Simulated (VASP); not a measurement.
# GaCo: formation energy of a vacancy on the Ga site, part 4 of 5

How easily does a vacancy on the Ga site form in GaCo? The host is relaxed first, then a supercell is run with and without the defect. The start is a cell from a database of measured crystal structures.

VASP 6.6.1, plane waves and PAW; the level of theory is named at each step.

So far. Step 3 (Relax the host again, on a new basis): The run ended after 3 ionic steps, 0.000 eV above its first step, once forces and stress met EDIFFG = -0.02. Step 4 (The supercell without the defect): The host is treated as a metal, as its relaxation found a gap under 0.3 eV or none, and only the neutral defect is run.

**5. Reference Ga**

This step: SCAN; plane waves and PAW (Ga) (VASP 6.6.1).

System of this step: Ga. It takes space group Cmce (No. 64, orthorhombic). The conventional cell has a = 4.432 Å, b = 7.598 Å, c = 4.556 Å, α = 90.00°, β = 90.00°, γ = 90.00°. Ga has 7 Ga at 2.49 to 2.75 Å nearest.

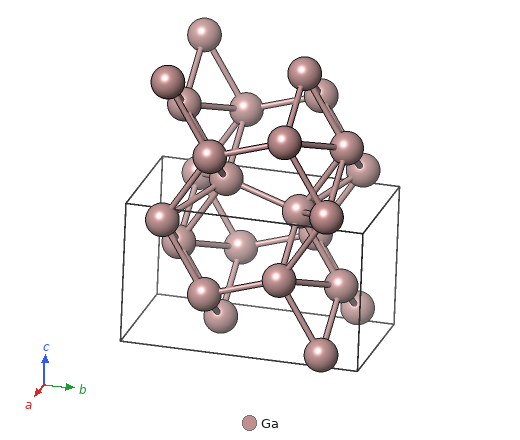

The cell of this step (gallium pink). 1×1×2 conventional cells are drawn. Some periodic images of atoms are drawn too.

The reference for Ga is its crystal, relaxed at the cutoff of the large cell.

Input file INCAR:

```
SYSTEM = Ga
PREC = Normal
ENCUT = 300
EDIFF = 1E-05
NELM = 120
ISMEAR = 1
SIGMA = 0.1
LREAL = Auto
ALGO = Normal
METAGGA = SCAN
LASPH = .TRUE.
NBANDS = 12
LORBIT = 11
LWAVE = .FALSE.
LCHARG = .FALSE.
KPAR = 4
IBRION = 2
NSW = 25
ISIF = 3
EDIFFG = -0.02
POTIM = 0.4
```

Input file POSCAR:

```
Ga
1.0
    2.2160233304     -3.7989918401      0.0000000000
    2.2160233304      3.7989918401      0.0000000000
    0.0000000000      0.0000000000      4.5555035300
Ga
4
Direct
    0.6556957200      0.3443042800      0.4154013900
    0.8443042800      0.1556957200      0.9154013900
    0.3443042800      0.6556957200      0.5845986100
    0.1556957200      0.8443042800      0.0845986100
```

Input file KPOINTS:

```
Automatic mesh
0
Gamma
7 7 6
0 0 0
```

The projector-augmented-wave data sets are Ga (PBE family, release 64).

Command:

```sh
> mpirun -np 4 vasp_std
```

The log of the run:

```text
[banner, memory and clock lines left out]
running    4 mpi-ranks, on    1 nodes
 distrk:  each k-point on    1 cores,    4 groups
 distr:  one band on    1 cores,    1 groups

 POSCAR found type information on POSCAR Ga
 POSCAR found :  1 types and       4 ions
|                                                                             |
|               ----> ADVICE to this user running VASP <----                  |
|                                                                             |
|     You have a (more or less) 'small supercell' and for smaller cells       |
|     it is recommended to use the reciprocal-space projection scheme!        |
|     The real-space optimization is not efficient for small cells and it     |
|     is also less accurate ...                                               |
|     Therefore, set LREAL=.FALSE. in the INCAR file.                         |
|                                                                             |

 [... a notice as in an earlier step ...]

 LDA part: xc-table for (None), standard interpolation
 POSCAR, INCAR and KPOINTS ok, starting setup
 FFT: planning ... GRIDC
 FFT: planning ... GRID_SOFT
 FFT: planning ... GRID
 WAVECAR not read
 entering main loop
       N       E                     dE             d eps       ncg     rms          rms(c)
DAV:   1    -0.368961686265E+02   -0.36896E+02   -0.32136E+03  1536   0.528E+02
DAV:   2    -0.641539949915E+02   -0.27258E+02   -0.26207E+02  1936   0.892E+01
DAV:   3    -0.652064258991E+02   -0.10524E+01   -0.10402E+01  2020   0.180E+01
DAV:   4    -0.652126370218E+02   -0.62111E-02   -0.61963E-02  1784   0.129E+00
DAV:   5    -0.652126649200E+02   -0.27898E-04   -0.27884E-04  1964   0.717E-02    0.460E+00
DAV:   6    -0.654612346488E+02   -0.24857E+00   -0.36897E-01  1572   0.405E+00    0.317E+00
DAV:   7    -0.653743869493E+02    0.86848E-01   -0.36433E-01  1552   0.500E+00    0.887E-01
DAV:   8    -0.653670552023E+02    0.73317E-02   -0.23045E-02  1724   0.126E+00    0.109E-01
DAV:   9    -0.653674475884E+02   -0.39239E-03   -0.12124E-03  1836   0.290E-01    0.939E-02
DAV:  10    -0.653675162242E+02   -0.68636E-04   -0.41877E-04  1664   0.189E-01    0.121E-02
DAV:  11    -0.653675171415E+02   -0.91729E-06   -0.27039E-05  1808   0.389E-02
   1 F= -.65367517E+02 E0= -.65367581E+02  d E =-.653675E+02
 curvature:   0.00 expect dE= 0.000E+00 dE for cont linesearch  0.000E+00
 trial: gam= 0.00000 g(F)=  0.279E-03 g(S)=  0.186E-02 ort = 0.000E+00 (trialstep = 0.100E+01)
 search vector abs. value=  0.213E-02
 bond charge predicted
       N       E                     dE             d eps       ncg     rms          rms(c)
DAV:   1    -0.653689451367E+02   -0.14289E-02   -0.15607E-02  1848   0.689E-01    0.834E-02
DAV:   2    -0.653689794425E+02   -0.34306E-04   -0.17424E-03  1672   0.293E-01    0.606E-02
DAV:   3    -0.653688493510E+02    0.13009E-03   -0.51660E-04  1616   0.181E-01    0.132E-02
DAV:   4    -0.653688481810E+02    0.11700E-05   -0.31020E-05  1824   0.380E-02
   2 F= -.65368848E+02 E0= -.65368881E+02  d E =-.133104E-02
[...]
3 F= -.65368921E+02 E0= -.65368943E+02  d E =-.140374E-02
[...]
4 F= -.65369120E+02 E0= -.65369126E+02  d E =-.198622E-03
 trial-energy change:   -0.000199  1 .order   -0.000204   -0.000239   -0.000169
 step:   3.6202(harm=  3.6202)  dis= 0.00344  next Energy=   -65.369328 (dE=-0.407E-03)
 bond charge predicted
       N       E                     dE             d eps       ncg     rms          rms(c)
DAV:   1    -0.653693007387E+02   -0.17851E-03   -0.11362E-02  1856   0.536E-01    0.424E-02
DAV:   2    -0.653692700418E+02    0.30697E-04   -0.59530E-04  1684   0.153E-01    0.221E-02
DAV:   3    -0.653692527011E+02    0.17341E-04   -0.92434E-05  1780   0.717E-02    0.487E-03
DAV:   4    -0.653692548368E+02   -0.21357E-05   -0.53648E-06   904   0.165E-02
   5 F= -.65369255E+02 E0= -.65369221E+02  d E =-.333958E-03
 curvature:  -2.05 expect dE=-0.212E-03 dE for cont linesearch -0.171E-04
 trial: gam= 0.00000 g(F)=  0.421E-04 g(S)=  0.616E-04 ort =-0.460E-04 (trialstep = 0.157E+01)
 search vector abs. value=  0.104E-03
 reached required accuracy - stopping structural energy minimisation
```

The job ended after 26 s (4 MPI ranks of AMD EPYC 9R45, shared host; peak memory 0.49 GiB; 99 s of CPU time).

OUTCAR, selected parts (step 5):

```text
   k-points           NKPTS =     64   k-points in BZ     NKDIM =     64   number of bands    NBANDS=     12

   ENCUT  =  300.0 eV  22.05 Ry    4.70 a.u.   6.21  6.21  6.43*2*pi/ulx,y,z

   NELECT =      12.0000    total number of electrons

 E-fermi :   2.2643

 k-point     1 :       0.0000    0.0000    0.0000
  band No.  band energies     occupation
    ...
      2      -2.3747      2.00000
      3      -2.0213      2.00000
      4       0.4421      2.00000
      5       0.9046      2.00000
      6       1.4803      2.00000
      7       3.2815     -0.00000
      8       3.4254     -0.00000
      9       3.4316     -0.00000
     10       7.8268      0.00000
     11       7.8534      0.00000
    ...

  Total        0.0456183     -0.0052237     -0.0654071      0.0000000     -0.0000000      0.0000000
  in kB        0.9587027     -0.1097802     -1.3745787      0.0000000     -0.0000000      0.0000000
  external PRESSURE =      -0.1752187 kB  Pullay stress =       0.0000000 kB

 POSITION                                       TOTAL-FORCE (eV/Angst)
 -----------------------------------------------------------------------------------
      2.19948     -1.18128      1.89020         0.000000     -0.007176     -0.014876
      2.19948     -2.61675      4.17174         0.000000      0.007176     -0.014876
      2.19948      1.18128      2.67287         0.000000      0.007176      0.014876
      2.19948      2.61675      0.39133         0.000000     -0.007176      0.014876
 -----------------------------------------------------------------------------------
    total drift:                                0.000000      0.000000      0.000000

  FREE ENERGIE OF THE ION-ELECTRON SYSTEM (eV)
  ---------------------------------------------------
  free  energy   TOTEN  =       -65.3692548368 eV

  energy  without entropy=      -65.3691544317  energy(sigma->0) =      -65.36922137

[... 1 part as in an earlier step ...]

[... 15 further parts left out ...]
```

CONTCAR:

```
Ga
   1.00000000000000
     2.1994790617169722   -3.7980367060805089   -0.0000000000000000
     2.1994790617169722    3.7980367060805089    0.0000000000000000
     0.0000000000000000    0.0000000000000000    4.5630688367871608
  Ga
     4
Direct
     0.6555125293242280    0.3444874706757721    0.4142396033783167
     0.8444874706757720    0.1555125293242280    0.9142396033783168
     0.3444874706757721    0.6555125293242280    0.5857603966216832
     0.1555125293242280    0.8444874706757720    0.0857603966216833
```

The k-mesh is coarse for a metal. The run keeps the 8 symmetry operations of its start, so it cannot find a distortion of lower symmetry.

The steps of the relaxation:

| step | energy less that of the first step (eV) | largest force (eV/Å) | pressure (GPa) | volume (Å³) |
| --- | --- | --- | --- | --- |
| 1 | 0.0000 | 0.0425 | -0.41 | 76.70 |
| 2 | -0.0013 | 0.0261 | -0.05 | 76.27 |
| 3 | -0.0014 | 0.0287 | 0.08 | 76.14 |
| 4 | -0.0016 | 0.0242 | 0.06 | 76.17 |
| 5 | -0.0017 | 0.0165 | -0.02 | 76.24 |

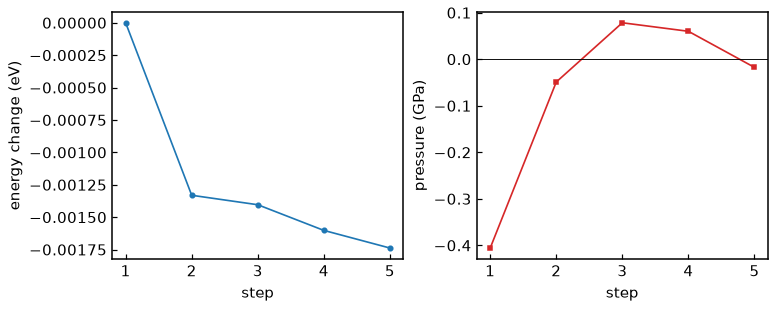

Energy and pressure along the relaxation.

| conventional cell, symmetrised | before | after | change |
| --- | --- | --- | --- |
| a (Å) | 4.432 | 4.399 | -0.7 % |
| b (Å) | 7.598 | 7.596 | -0.0 % |
| c (Å) | 4.556 | 4.563 | +0.2 % |
| volume (Å³/atom) | 19.18 | 19.06 | -0.6 % |

The relaxed structure:

```
Ga
1.0
     2.19948   -3.79804    0.00000
     2.19948    3.79804    0.00000
     0.00000    0.00000    4.56307
Ga
4
Direct
  0.65551 0.34449 0.41424
  0.84449 0.15551 0.91424
  0.34449 0.65551 0.58576
  0.15551 0.84449 0.08576
```

Numbers from this step:

| Property | Result |
| --- | --- |
| electronic steps | 25 |
| electrons | 12 |
| free energy (TOTEN) | -65.3693 eV |
| Fermi energy | 2.264 eV |

The run ended after 5 ionic steps, 0.002 eV below its first step, once forces and stress met EDIFFG = -0.02.

Energy at zero smearing: -65.36922 eV.

**6. Reference Co**

This step: SCAN, spin-polarised from a ferromagnetic start; plane waves and PAW (Co) (VASP 6.6.1).

System of this step: Co. Symmetry: P6_3/mmc, No. 194, hexagonal system. The conventional cell has a = 2.510 Å, b = 2.510 Å, c = 4.071 Å, α = 90.00°, β = 90.00°, γ = 120.00°. Nearest to Co lie 12 Co at 2.50 to 2.51 Å.

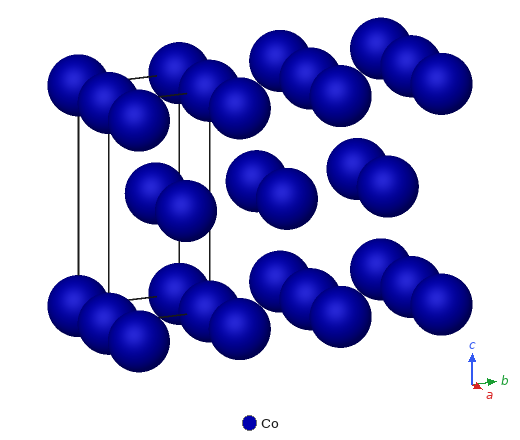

The cell of this step (cobalt blue). 2×3×1 cells are drawn. Some periodic images of atoms are drawn too.

Co is not exchanged here; its energy serves the host's formation enthalpy.

INCAR: that of step 5 with these lines changed.

```diff
@@ -1,2 +1,2 @@
-SYSTEM = Ga
+SYSTEM = Co
 PREC = Normal
@@ -11,3 +11,6 @@
 LASPH = .TRUE.
-NBANDS = 12
+NBANDS = 18
+ISPIN = 2
+MAGMOM = 1.7 1.7
+LMAXMIX = 4
 LORBIT = 11
```

Input file POSCAR:

```
Co
1.0
    2.5100000000      0.0000000000      0.0000000000
   -1.2550000000      2.1737237635      0.0000000000
    0.0000000000      0.0000000000      4.0712200000
Co
2
Direct
    0.0000000000      0.0000000000      0.0000000000
    0.3333333333      0.6666666667      0.5000000000
```

Input file KPOINTS:

```
Automatic mesh
0
Gamma
12 12 7
0 0 0
```

Potentials, in the order of the species: Co (PBE family, release 64).

Command:

```sh
> mpirun -np 4 vasp_std
```

The log of the run:

```text
[banner, memory and clock lines left out]
running    4 mpi-ranks, on    1 nodes
 distrk:  each k-point on    1 cores,    4 groups
 distr:  one band on    1 cores,    1 groups

 POSCAR found type information on POSCAR Co
 POSCAR found :  1 types and       2 ions
 [... a notice as in an earlier step ...]

 [... a notice as in an earlier step ...]

 LDA part: xc-table for (None), standard interpolation
 POSCAR, INCAR and KPOINTS ok, starting setup
 FFT: planning ... GRIDC
 FFT: planning ... GRID_SOFT
 FFT: planning ... GRID
 WAVECAR not read
 entering main loop
       N       E                     dE             d eps       ncg     rms          rms(c)
DAV:   1     0.386780882826E+02    0.38678E+02   -0.54427E+03  5872   0.842E+02
DAV:   2    -0.374178117705E+02   -0.76096E+02   -0.68879E+02  5506   0.188E+02
DAV:   3    -0.398047846362E+02   -0.23870E+01   -0.23416E+01  6154   0.427E+01
DAV:   4    -0.398464842673E+02   -0.41700E-01   -0.41682E-01  7262   0.465E+00
DAV:   5    -0.398472236266E+02   -0.73936E-03   -0.73933E-03  6290   0.512E-01    0.176E+01
DAV:   6    -0.352116512420E+02    0.46356E+01   -0.17469E+01  6244   0.832E+01    0.101E+01
DAV:   7    -0.344088566052E+02    0.80279E+00   -0.20943E+00  6972   0.269E+01    0.460E+00
DAV:   8    -0.344308933192E+02   -0.22037E-01   -0.11079E-01  6328   0.279E+00    0.185E+00
DAV:   9    -0.344002451160E+02    0.30648E-01   -0.20599E-02  7406   0.158E+00    0.628E-01
DAV:  10    -0.343949039426E+02    0.53412E-02   -0.90003E-03  5826   0.102E+00    0.219E-01
DAV:  11    -0.343914305864E+02    0.34734E-02   -0.26559E-03  7126   0.749E-01    0.110E-01
DAV:  12    -0.343913976438E+02    0.32943E-04   -0.18253E-04  6494   0.135E-01    0.676E-02
DAV:  13    -0.343918155327E+02   -0.41789E-03   -0.16375E-04  6744   0.152E-01    0.389E-02
DAV:  14    -0.343918337317E+02   -0.18199E-04   -0.38381E-05  6018   0.655E-02    0.154E-02
DAV:  15    -0.343921137351E+02   -0.28000E-03   -0.16799E-05  5284   0.455E-02    0.104E-02
DAV:  16    -0.343920192060E+02    0.94529E-04   -0.29645E-06  3000   0.184E-02    0.478E-03
DAV:  17    -0.343919782091E+02    0.40997E-04   -0.33553E-07  2828   0.609E-03    0.261E-03
DAV:  18    -0.343919939781E+02   -0.15769E-04   -0.16769E-07  2820   0.479E-03    0.866E-04
DAV:  19    -0.343919956462E+02   -0.16680E-05   -0.45845E-08  2806   0.230E-03
   1 F= -.34391996E+02 E0= -.34392294E+02  d E =-.343920E+02  mag=     3.5893
 curvature:   0.00 expect dE= 0.000E+00 dE for cont linesearch  0.000E+00
 trial: gam= 0.00000 g(F)=  0.234E-41 g(S)=  0.233E+00 ort = 0.000E+00 (trialstep = 0.100E+01)
 search vector abs. value=  0.233E+00
 bond charge predicted
       N       E                     dE             d eps       ncg     rms          rms(c)
DAV:   1    -0.373825769745E+02   -0.29906E+01   -0.25019E+01  5802   0.854E+01    0.147E+01
DAV:   2    -0.346164288814E+02    0.27661E+01   -0.59729E+00  6286   0.558E+01    0.912E+00
DAV:   3    -0.344520508595E+02    0.16438E+00   -0.48968E-01  6908   0.121E+01    0.403E+00
DAV:   4    -0.344091173197E+02    0.42934E-01   -0.39613E-02  6028   0.215E+00    0.132E+00
DAV:   5    -0.343880620679E+02    0.21055E-01   -0.12962E-02  7090   0.164E+00    0.614E-01
DAV:   6    -0.343858809712E+02    0.21811E-02   -0.91257E-03  6326   0.127E+00    0.315E-01
DAV:   7    -0.343877015643E+02   -0.18206E-02   -0.11025E-03  6350   0.340E-01    0.140E-01
DAV:   8    -0.343880984230E+02   -0.39686E-03   -0.17609E-04  6124   0.143E-01    0.518E-02
DAV:   9    -0.343883261300E+02   -0.22771E-03   -0.27512E-05  6112   0.606E-02    0.241E-02
DAV:  10    -0.343883420376E+02   -0.15908E-04   -0.66201E-06  2928   0.378E-02    0.497E-03
DAV:  11    -0.343883141949E+02    0.27843E-04   -0.87483E-07  2794   0.986E-03    0.401E-03
DAV:  12    -0.343883133480E+02    0.84689E-06   -0.44725E-07  2784   0.838E-03
   2 F= -.34388313E+02 E0= -.34388341E+02  d E =0.368230E-02  mag=     3.4097
[...]
3 F= -.34446391E+02 E0= -.34446520E+02  d E =-.543956E-01  mag=     3.5537
[...]
4 F= -.34445568E+02 E0= -.34445767E+02  d E =-.535727E-01  mag=     3.5211
[...]
5 F= -.34445133E+02 E0= -.34445345E+02  d E =-.531377E-01  mag=     3.5179
[...]
6 F= -.34446231E+02 E0= -.34446399E+02  d E =-.109749E-02  mag=     3.5333
[...]
7 F= -.34446224E+02 E0= -.34446392E+02  d E =-.109064E-02  mag=     3.5332
[...]
8 F= -.34446139E+02 E0= -.34446310E+02  d E =-.100605E-02  mag=     3.5318
 curvature:  -0.41 expect dE=-0.367E-04 dE for cont linesearch -0.152E-06
 trial: gam= 0.21885 g(F)=  0.173E-43 g(S)=  0.892E-04 ort =-0.132E-04 (trialstep = 0.898E+00)
 search vector abs. value=  0.106E-03
 bond charge predicted
       N       E                     dE             d eps       ncg     rms          rms(c)
DAV:   1    -0.344465022177E+02   -0.35531E-03   -0.65116E-03  6006   0.855E-01    0.133E-01
DAV:   2    -0.344458708598E+02    0.63136E-03   -0.61754E-04  6880   0.495E-01    0.816E-02
DAV:   3    -0.344459471536E+02   -0.76294E-04   -0.69459E-05  6760   0.147E-01    0.461E-02
DAV:   4    -0.344458952151E+02    0.51938E-04   -0.10362E-05  4058   0.355E-02    0.137E-02
DAV:   5    -0.344459224671E+02   -0.27252E-04   -0.53347E-06  2834   0.263E-02    0.513E-03
DAV:   6    -0.344459105454E+02    0.11922E-04   -0.15281E-06  2760   0.144E-02    0.336E-03
DAV:   7    -0.344459085706E+02    0.19748E-05   -0.47901E-07  2758   0.743E-03
   9 F= -.34445909E+02 E0= -.34446083E+02  d E =0.230804E-03  mag=     3.5330
 trial-energy change:    0.000231  1 .order   -0.000025   -0.000078    0.000027
 step:   0.6678(harm=  0.6678)  dis= 0.00000  next Energy=   -34.446168 (dE=-0.288E-04)
 reached required accuracy - stopping structural energy minimisation
```

Run time: 69 s. Hardware: 4 MPI ranks; peak memory 0.44 GiB; 4.5 min of CPU time.

From OUTCAR (step 6):

```text
   k-points           NKPTS =     76   k-points in BZ     NKDIM =     76   number of bands    NBANDS=     18

   ENCUT  =  300.0 eV  22.05 Ry    4.70 a.u.   3.54  3.54  5.75*2*pi/ulx,y,z

   NELECT =      18.0000    total number of electrons

 E-fermi :  10.8485

 spin component 1
 k-point     1 :       0.0000    0.0000    0.0000
  band No.  band energies     occupation
    ...
      8       8.1375      1.00000
      9       8.1376      1.00000
     10       9.2554      1.00000
     11       9.2554      1.00000
     12      10.3761      1.00000
     13      17.2161      0.00000
     14      33.9497      0.00000
     15      37.1452      0.00000
     16      37.1459      0.00000
     17      37.1595      0.00000
    ...

 k-point     2 :       0.0833   -0.0000    0.0000
  band No.  band energies     occupation
    ...
      7       7.9219      1.00000
      8       7.9821      1.00000
      9       8.0639      1.00000
     10       8.5207      1.00000
     11       9.2852      1.00000
     12      11.4404     -0.00000
     13      17.2649      0.00000
     14      32.1225      0.00000
     15      34.6076      0.00000
     16      34.8196      0.00000
    ...

  Total        0.0168506      0.0168506     -0.0011943      0.0000000      0.0000000      0.0000000
  in kB        1.2992378      1.2992378     -0.0920816      0.0000000      0.0000000      0.0000000
  external PRESSURE =       0.8354646 kB  Pullay stress =       0.0000000 kB

 POSITION                                       TOTAL-FORCE (eV/Angst)
 -----------------------------------------------------------------------------------
      2.44841      0.00000     -0.00000         0.000000     -0.000000      0.000000
     -0.00000      1.41359      2.00127        -0.000000      0.000000     -0.000000
 -----------------------------------------------------------------------------------
    total drift:                               -0.000000      0.000000     -0.000000

  FREE ENERGIE OF THE ION-ELECTRON SYSTEM (eV)
  ---------------------------------------------------
  free  energy   TOTEN  =       -34.4459085706 eV

  energy  without entropy=      -34.4464312334  energy(sigma->0) =      -34.44608279

 magnetization (x)
# of ion       s       p       d       tot
------------------------------------------
    1       -0.009  -0.074   1.900   1.818
    2       -0.009  -0.074   1.900   1.818
--------------------------------------------------
tot         -0.017  -0.147   3.801   3.636

[... 1 part as in an earlier step ...]

[... 20 further parts left out ...]
```

The run keeps the 24 symmetry operations of its start, so it cannot find a distortion of lower symmetry.

The steps of the relaxation:

| step | energy less that of the first step (eV) | largest force (eV/Å) | pressure (GPa) | volume (Å³) |
| --- | --- | --- | --- | --- |
| 1 | 0.0000 | 0.0000 | -14.42 | 22.21 |
| 2 | 0.0037 | 0.0000 | 14.11 | 19.74 |
| 3 | -0.0544 | 0.0000 | -3.25 | 21.03 |
| 4 | -0.0536 | 0.0000 | 0.03 | 20.76 |
| 5 | -0.0531 | 0.0000 | 0.48 | 20.74 |
| 6 | -0.0542 | 0.0000 | -0.32 | 20.80 |
| 7 | -0.0542 | 0.0000 | -0.31 | 20.80 |
| 8 | -0.0541 | 0.0000 | -0.23 | 20.80 |
| 9 | -0.0539 | 0.0000 | 0.08 | 20.78 |

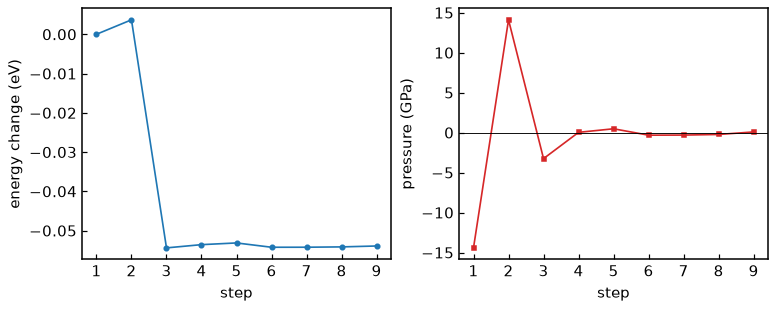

Energy and pressure along the relaxation.

| conventional cell, symmetrised | before | after | change |
| --- | --- | --- | --- |
| a (Å) | 2.510 | 2.448 | -2.5 % |
| b (Å) | 2.510 | 2.448 | -2.5 % |
| c (Å) | 4.071 | 4.003 | -1.7 % |
| volume (Å³/atom) | 11.11 | 10.39 | -6.5 % |

Final coordinates:

```cif
data_structure
_symmetry_space_group_name_H-M 'P 1'
_symmetry_Int_Tables_number 1
_cell_length_a 2.4484
_cell_length_b 2.4484
_cell_length_c 4.0025
_cell_angle_alpha 90.000
_cell_angle_beta 90.000
_cell_angle_gamma 120.000
_cell_volume 20.78
loop_
_atom_site_label
_atom_site_type_symbol
_atom_site_fract_x
_atom_site_fract_y
_atom_site_fract_z
_atom_site_occupancy
Co1 Co 0.00000 0.00000 0.00000 1
Co2 Co 0.33333 0.66667 0.50000 1
```

This step gave:

- electronic steps: 84
- electrons: 18
- free energy (TOTEN): -34.45 eV
- energy at zero smearing: -34.45 eV
- Fermi energy: 10.85 eV
- moment of the cell, from the last line of the log: 3.53 μB

Spin moment in the PAW sphere by atom:

| atom | spin moment in the PAW sphere (μB) |
| --- | --- |
| Co1 | 1.82 |
| Co2 | 1.82 |

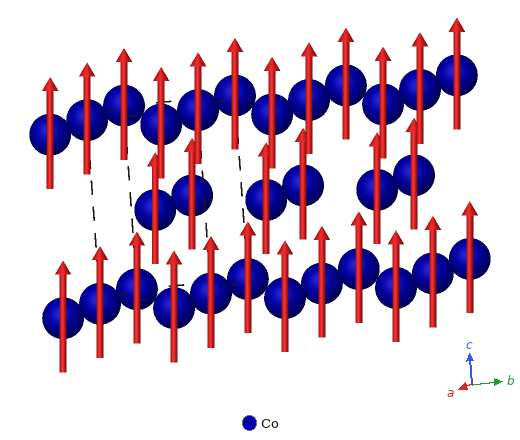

Spin moment in the PAW sphere as arrows, the longest 1.82 μB. Up and down stand for the sign. Arrows give size and sign along the axis of quantisation, drawn up and down the page. 2×3×1 cells are drawn. Some periodic images of atoms are drawn too.

The run ended after 9 ionic steps, 0.054 eV below its first step, once forces and stress met EDIFFG = -0.02.

Energy at zero smearing: -34.44608 eV.

(Continued in part 5 of 5.)

[Lines on the potential files, build, host, timing and source positions are cut from VASP's logs without a mark.]

[Logs are printed without paths, hosts, clocks, repeated set-up lines and the standing remarks that a program may print on its own settings, such as how far it seeks lower states.]

[Hosts, paths, dates, database ids (printed as entryN), source tags and the programs' standing remarks are cut or masked in the printed files.]

[Runs that stopped without an error message from VASP are left out.]

[In band tables of VASP the shares of atoms and orbitals are scaled to a sum of 1 inside the atoms' spheres.]
